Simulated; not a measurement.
# WH+ (quintet): from Hartree-Fock to the top rungs at distance W1–H2 = 1.505 Å, def2-TZVPP

How much of the correlation energy of WH+ (quintet) does each wave-function method recover here?

Program: an electronic-structure code, Gaussian basis. Level of theory: def2-TZVPP, core rule «outside noble gas», up to 4 orbitals frozen. These are calculated values, not measurements.

To be run: UHF; CCSD(T) on ROHF; CCSD(T) on UHF; CCSDT(Q) on ROHF; CCSDT(Q) on UHF; CASSCF and MRCISD+Q, 6 electrons in 6 orbitals; CASSCF and NEVPT2, 6 electrons in 6 orbitals; Full CI; Full CI in the symmetry of the determinant.

15 further runs of the same task are left out: 12 for a known fault of the program, 3 that didn't finish. Runs told in other sessions of the task aren't counted.

## (1) What is computed

The geometry derives from a PBE0/def2-TZVP stationary point (not a proven minimum). One bond is set to the value named and the two fragments are kept rigid. No spin-orbit coupling is included. Elements past krypton take def2 core potentials.

2 atoms, charge 1, spin multiplicity 5.

Atoms are counted from 1 here; the program's logs count them from 0.

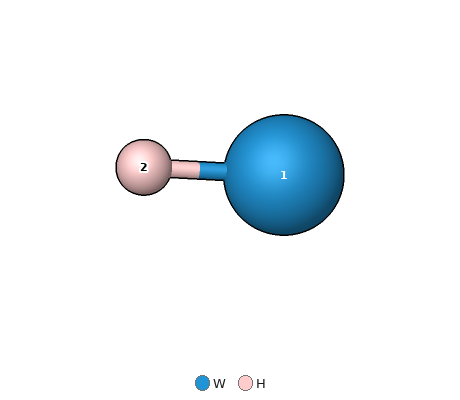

The structure; tungsten blue, hydrogen pink; atoms are numbered from 1 in the order of the file.

Geometry (Å):

```xyz
2
charge 1, multiplicity 5
W     0.0000    0.0000    0.0000
H     0.0000    0.0000    1.5050
```

In the tables R marks a restricted open-shell determinant and U an unrestricted one; 'pair' is the active space of 6 electrons in 6 orbitals; energies count from the table's Hartree-Fock row.

## (2) UHF

The input, in.yaml:

```yaml
crystal:
  periodic: [false, false, false]
  atoms:
    - {symbol: W, position_ang: [0.000000, 0.000000, 0.000000]}
    - {symbol: H, position_ang: [0.000000, 0.000000, 1.505000]}
basis:
  gaussian: {orbitals: def2-TZVPP}
total_charge: 1
magnetization: {spin_polarized: true, initial_magnetization: 4}
hamiltonian: {xc: hf}
output: {orbitals: {seedname: orbitals}}
```

Command:

```sh
> dft run in.yaml --threads 1 --pin off --events-out ev --progress --plain --max-ram 2880MiB --backend cpu
```

Standard output:

```text
Functional definition: HF
  name "HF"
  cite "Fock, Z. Phys. 61, 126 (1930) doi:10.1007/BF01340294"
  parent pbe
  exchange = exact_x
  correlation = 0
581 factors; their error is unknown
mean field evaluation 1: about -1812.0997 eV, gradient 1.6e1 eV
mean field evaluation 2: about -1813.0006 eV, gradient 5.8e0 eV
mean field evaluation 4: about -1813.1891 eV, gradient 7.7e-1 eV
mean field evaluation 8: about -1813.2101 eV, gradient 7.2e-2 eV
mean field evaluation 16: about -1813.2515 eV, gradient 2.2e-5 eV
mean field evaluation 32: about -1813.0653 eV, gradient 6.6e-1 eV
mean field evaluation 64: about -1813.2418 eV, gradient 1.4e-1 eV
mean field evaluation 96: about -1813.1793 eV, gradient 2.1e-1 eV
mean field evaluation 128: about -1813.2489 eV, gradient 7.1e-2 eV
mean field evaluation 160: about -1813.2252 eV, gradient 8.2e-1 eV
mean field evaluation 192: about -1813.2515 eV, gradient 4.4e-4 eV
mean field -1813.25151726 eV, -66.6357641933 hartree, gradient 5.6e-6 eV, S^2 6.033417; 9 other end points of the search recorded, 0 dependent functions left out
reference -1813.25151726 eV, -66.6357641933 hartree; 9, 5 occupied and 61, 65 virtual orbitals, 581 factors
Total energy: -1813.25151726 eV, -66.6357641933 hartree
```

Run time: 3.5 s. Hardware: 1 thread of AMD EPYC 7R13, shared host.

From the report: ⟨S²⟩ of the determinant 6.033 (pure quintet: 6.00).

## (3) CCSD(T) on ROHF

The input, in.yaml:

```yaml
crystal:
  periodic: [false, false, false]
  atoms:
    - {symbol: W, position_ang: [0.000000, 0.000000, 0.000000]}
    - {symbol: H, position_ang: [0.000000, 0.000000, 1.505000]}
basis:
  gaussian: {orbitals: def2-TZVPP}
total_charge: 1
magnetization: {spin_polarized: false, initial_magnetization: 4}
correlation: {method: ccsd_t, electrons: outside_noble_gas}
output: {forces: true}
```

Launched as before.

Standard output, shortened:

```text
Functional definition: HF
  name "HF"
  cite "Fock, Z. Phys. 61, 126 (1930) doi:10.1007/BF01340294"
  parent pbe
[...]
443 factors; integrals over basis functions are off by at most 1.3e-3 eV
[...]
mean field -1813.02479137 eV, -66.6274321704 hartree, gradient 9.7e-7 eV, S^2 6.000000; 27 other end points of the search recorded, 0 dependent functions left out
[...]
determinant -1813.02479137 eV, -66.6274321704 hartree, with singles and doubles -1815.85189360 eV, -66.7313262611 hartree
determinant -1813.02471765 eV, -66.6274294613 hartree, with singles and doubles -1815.84792209 eV, -66.7311803108 hartree
determinant -1813.02465687 eV, -66.6274272275 hartree, with singles and doubles -1815.84183923 eV, -66.7309567700 hartree
determinant -1813.01307756 eV, -66.6270016961 hartree, with singles and doubles -1815.88492882 eV, -66.7325402833 hartree
[...]
determinant -1812.85840220 eV, -66.6213174813 hartree, with singles and doubles -1815.68741641 eV, -66.7252818361 hartree
4 core orbitals not correlated: weight in the atoms' cores, before any rotation towards them, 0.998 or more for the frozen orbitals, at most 0.001 for the correlated occupied ones
reference -1813.01307756 eV, -66.6270016961 hartree; 5, 1 occupied and 61, 65 virtual orbitals, 443 factors
second order -2.45145210 eV of doubles, -0.02843412 eV of singles
cycle   1  -2.83163701 eV  change   -4.7e-7 eV  update   3.7e-6
[...]
cycle   8  -2.83163768 eV  change   -1.4e-7 eV  update   6.5e-7
perturbative correction -0.08256941 eV, -0.0030343700 hartree
[...]
Total energy: -1815.92728465 eV, -66.7340968313 hartree
Atom 0 at     0.000000     0.000000     0.000000 Å, force    -0.000000     0.000000    -3.874157 eV/Å
Atom 1 at     0.000000     0.000000     1.505000 Å, force     0.000000    -0.000000     3.874157 eV/Å
Dipole moment:     0.000000    -0.000000    -0.345482 e Å
```

Wall time 30 s (1 thread of AMD EPYC 7R13, shared host); peak memory 0.38 GiB.

From the report: correlation -2.9142 eV; T1 0.027; largest double amplitude 0.04.

## (4) CCSD(T) on UHF

Edit in.yaml of step 3 so:

```diff
@@ -8,3 +8,3 @@
 total_charge: 1
-magnetization: {spin_polarized: false, initial_magnetization: 4}
+magnetization: {spin_polarized: true, initial_magnetization: 4}
 correlation: {method: ccsd_t, electrons: outside_noble_gas}
```

The command is unchanged.

Standard output, shortened:

```text
Functional definition: HF
  name "HF"
  cite "Fock, Z. Phys. 61, 126 (1930) doi:10.1007/BF01340294"
  parent pbe
[...]
443 factors; integrals over basis functions are off by at most 1.3e-3 eV
[...]
mean field -1813.25154304 eV, -66.6357651406 hartree, gradient 6.7e-6 eV, S^2 6.033417; 19 other end points of the search recorded, 0 dependent functions left out
determinant -1813.25154304 eV, -66.6357651406 hartree, with singles and doubles -1816.00450494 eV, -66.7369346246 hartree
determinant -1813.22464111 eV, -66.6347765130 hartree, with singles and doubles -1815.94816304 eV, -66.7348640979 hartree
determinant -1813.04563494 eV, -66.6281981575 hartree, with singles and doubles -1815.82983913 eV, -66.7305157744 hartree
determinant -1809.99135654 eV, -66.5159554967 hartree, with singles and doubles -1812.12497842 eV, -66.5943646544 hartree
[...]
determinant -1813.04563494 eV, -66.6281981575 hartree, with singles and doubles -1815.80019126 eV, -66.7294262352 hartree
4 core orbitals not correlated: weight in the atoms' cores, before any rotation towards them, 0.998 or more for the frozen orbitals, at most 0.001 for the correlated occupied ones
reference -1813.25154304 eV, -66.6357651406 hartree; 5, 1 occupied and 61, 65 virtual orbitals, 443 factors
second order -2.37166238 eV of doubles, -0.00000000 eV of singles
cycle   1  -2.72654439 eV  change    5.3e-8 eV  update   1.2e-6
[...]
cycle  12  -2.72654494 eV  change   -1.2e-9 eV  update   5.5e-9
perturbative correction -0.08036076 eV, -0.0029532036 hartree
[...]
the multipliers restart with 30 DIIS vectors
Total energy: -1816.05844874 eV, -66.7389170225 hartree
Atom 0 at     0.000000     0.000000     0.000000 Å, force     0.000000    -0.000000    -3.849972 eV/Å
Atom 1 at     0.000000     0.000000     1.505000 Å, force    -0.000000    -0.000000     3.849972 eV/Å
Dipole moment:    -0.000000    -0.000000    -0.345718 e Å
```

Wall time 35 s (1 thread of AMD EPYC 7R13, shared host); peak memory 0.49 GiB.

From the report: ⟨S²⟩ of the determinant 6.033 (pure quintet: 6.00); correlation -2.8069 eV; T1 0.024; largest double amplitude 0.04.

## (5) CCSDT(Q) on ROHF

The input, in.yaml:

```yaml
crystal:
  periodic: [false, false, false]
  atoms:
    - {symbol: W, position_ang: [0.000000, 0.000000, 0.000000]}
    - {symbol: H, position_ang: [0.000000, 0.000000, 1.505000]}
basis:
  gaussian: {orbitals: def2-TZVPP}
total_charge: 1
magnetization: {spin_polarized: false, initial_magnetization: 4}
correlation: {method: ccsdt_q, electrons: outside_noble_gas}
```

Command:

```sh
> dft run in.yaml --threads 2 --pin off --events-out ev --progress --plain --max-ram 34560MiB --backend cuda --devices 0, --max-vram 37GiB
```

Standard output, shortened:

```text
Functional definition: HF
  name "HF"
  cite "Fock, Z. Phys. 61, 126 (1930) doi:10.1007/BF01340294"
  parent pbe
[...]
825 factors; integrals over basis functions are off by at most 2.5e-7 eV
[...]
mean field -1813.02479729 eV, -66.6274323882 hartree, gradient 7.2e-11 eV, S^2 6.000000; 27 other end points of the search recorded, 0 dependent functions left out
[...]
determinant -1813.02479729 eV, -66.6274323882 hartree, with singles and doubles -1815.85190213 eV, -66.7313265746 hartree
determinant -1813.02472360 eV, -66.6274296799 hartree, with singles and doubles -1815.84793122 eV, -66.7311806465 hartree
determinant -1813.02466280 eV, -66.6274274456 hartree, with singles and doubles -1815.84184791 eV, -66.7309570890 hartree
determinant -1813.01308365 eV, -66.6270019197 hartree, with singles and doubles -1815.88493776 eV, -66.7325406117 hartree
[...]
determinant -1813.02472360 eV, -66.6274296799 hartree, with singles and doubles -1815.80841523 eV, -66.7297284605 hartree
determinant -1813.02466280 eV, -66.6274274456 hartree, with singles and doubles -1815.79754772 eV, -66.7293290871 hartree
determinant -1813.01308365 eV, -66.6270019197 hartree, with singles and doubles -1815.84471793 eV, -66.7310625601 hartree
determinant -1812.85840400 eV, -66.6213175476 hartree, with singles and doubles -1815.68741582 eV, -66.7252818142 hartree
4 core orbitals not correlated: weight in the atoms' cores, before any rotation towards them, 0.998 or more for the frozen orbitals, at most 0.001 for the correlated occupied ones
reference -1813.01308365 eV, -66.6270019197 hartree; 5, 1 occupied and 61, 65 virtual orbitals, 825 factors
second order -2.45145477 eV of doubles, -0.02843418 eV of singles
cycle   1  -2.71301722 eV  change   -2.3e-1 eV  update   5.5e-2
[...]
cycle  17  -2.92652089 eV  change   -3.1e-7 eV  update   4.1e-7
perturbative correction -0.00161483 eV, -0.0000593439 hartree
Total energy: -1815.94121937 eV, -66.7346089226 hartree
```

Run time: 13 s. Hardware: 1 × H100 (card shared with other runs) with 2 threads of AMD EPYC 7R13, shared host; peak host memory 0.91 GiB.

From the report: correlation -2.9281 eV; T1 0.027; largest double amplitude 0.04.

## (6) CCSDT(Q) on UHF

Edit in.yaml of step 5 so:

```diff
@@ -8,3 +8,3 @@
 total_charge: 1
-magnetization: {spin_polarized: false, initial_magnetization: 4}
+magnetization: {spin_polarized: true, initial_magnetization: 4}
 correlation: {method: ccsdt_q, electrons: outside_noble_gas}
```

The command is unchanged.

Standard output, shortened:

```text
Functional definition: HF
  name "HF"
  cite "Fock, Z. Phys. 61, 126 (1930) doi:10.1007/BF01340294"
  parent pbe
[...]
825 factors; integrals over basis functions are off by at most 2.5e-7 eV
[...]
mean field -1813.25154931 eV, -66.6357653711 hartree, gradient 7.5e-6 eV, S^2 6.033417; 19 other end points of the search recorded, 0 dependent functions left out
determinant -1813.25154931 eV, -66.6357653711 hartree, with singles and doubles -1816.00451387 eV, -66.7369349528 hartree
determinant -1813.22464723 eV, -66.6347767378 hartree, with singles and doubles -1815.94817158 eV, -66.7348644118 hartree
determinant -1813.04563696 eV, -66.6281982316 hartree, with singles and doubles -1815.82984362 eV, -66.7305159393 hartree
determinant -1809.99136099 eV, -66.5159556601 hartree, with singles and doubles -1812.12498274 eV, -66.5943648133 hartree
determinant -1813.25154931 eV, -66.6357653711 hartree, with singles and doubles -1815.97809143 eV, -66.7359639459 hartree
determinant -1813.22464723 eV, -66.6347767378 hartree, with singles and doubles -1815.91497273 eV, -66.7336443765 hartree
determinant -1813.04563696 eV, -66.6281982316 hartree, with singles and doubles -1815.80019066 eV, -66.7294262133 hartree
4 core orbitals not correlated: weight in the atoms' cores, before any rotation towards them, 0.998 or more for the frozen orbitals, at most 0.001 for the correlated occupied ones
reference -1813.25154931 eV, -66.6357653711 hartree; 5, 1 occupied and 61, 65 virtual orbitals, 825 factors
second order -2.37166474 eV of doubles, -0.00000000 eV of singles
cycle   1  -2.60005153 eV  change   -2.3e-1 eV  update   5.3e-2
[...]
cycle  17  -2.81981965 eV  change   -4.7e-7 eV  update   4.9e-7
perturbative correction -0.00168517 eV, -0.0000619288 hartree
Total energy: -1816.07305412 eV, -66.7394537605 hartree
```

It took 6 s on 1 × H100 (card shared with other runs) with 2 threads of AMD EPYC 7R13, shared host; peak host memory 0.91 GiB.

From the report: ⟨S²⟩ of the determinant 6.033 (pure quintet: 6.00); correlation -2.8215 eV; T1 0.025; largest double amplitude 0.04.

(Part 1 of 2 ends here.)
